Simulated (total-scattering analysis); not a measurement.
# Amorphous Pd₅₆Pt₄₄: partial g(r) and coordination numbers

600 atoms of amorphous Pd₅₆Pt₄₄ at 300 K were simulated by classical molecular dynamics, EAM universal-3 functions (Foiles, Baskes and Daw, Phys. Rev. B 33, 7983 (1986)). The density is 15.93 g/cm³. All curves are averages over 8.0 ps. How it was made: 600 atoms placed at random at 14.3 g/cm³, melted at 2760 K for 8 ps, cooled at 50 K/ps. So fast a quench leaves no time for crystals.

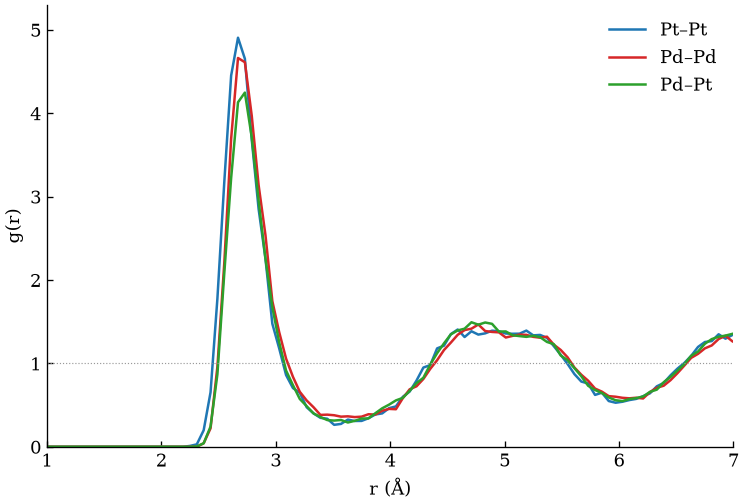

The Pt–Pt curve has its first peak at 2.68 Å and its first minimum at 3.56 Å. Counting up to there gives 6.04 Pt atoms around each Pt. g(r) doesn't fall to zero there (it stays at 0.29), so the count depends somewhat on where the shell is taken to end. At larger r the curves settle towards 1, since the order is only local. Where g is still large at the end of a shell, the count depends much on where that end is set.

| pair a–b | first peak (Å) | end of the first shell (Å) | g there | b around a | a around b |
| --- | --- | --- | --- | --- | --- |
| Pt–Pt | 2.68 | 3.56 | 0.29 | 6.04 | 6.04 |
| Pd–Pd | 2.70 | 3.68 | 0.36 | 7.75 | 7.75 |
| Pd–Pt | 2.71 | 3.62 | 0.31 | 5.51 | 6.92 |

The run (LAMMPS, dynamics of 49188 steps in all, Pd167Pt133, 600 atoms) took 24 s on 1 thread of Intel Xeon 6975P-C (Granite Rapids), shared host.
